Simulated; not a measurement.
# Vibrational modes of La₂O₃

La₂O₃, trigonal, space group P3̄m1 (No. 164); a = 3.935 Å and c = 6.126 Å. The arrows show how the atoms move in two of the vibrations at the zone centre; half a period later all arrows turn round. Modes computed with r²SCAN by linear response (a plane-wave cutoff of 500 eV and 6 × 6 × 4 k-points), at the computed lattice constants.

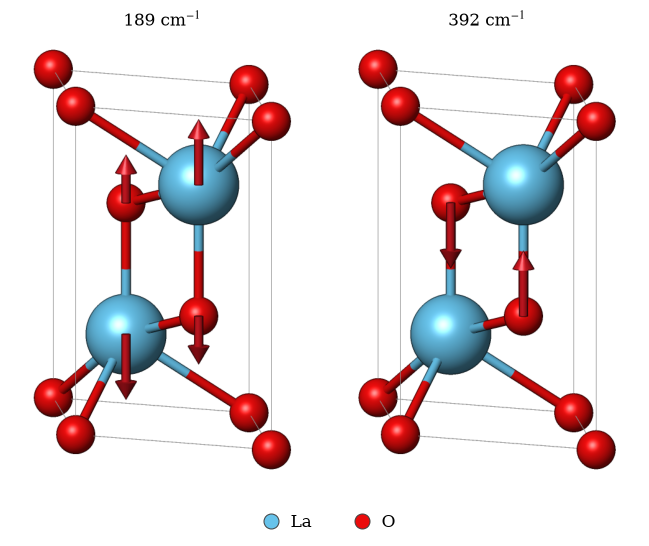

- The mode at 189 cm⁻¹: La has 94 % of the kinetic energy. It absorbs no infrared light.
- The mode at 392 cm⁻¹: O has 94 % of the kinetic energy. It absorbs no infrared light.

Run time: 3.6 min on 4 threads of Arm Neoverse N1, shared host (DFPT phonons, r2SCAN, La2O3, 5 atoms, k-mesh 6×6×4, cutoff 500 eV).
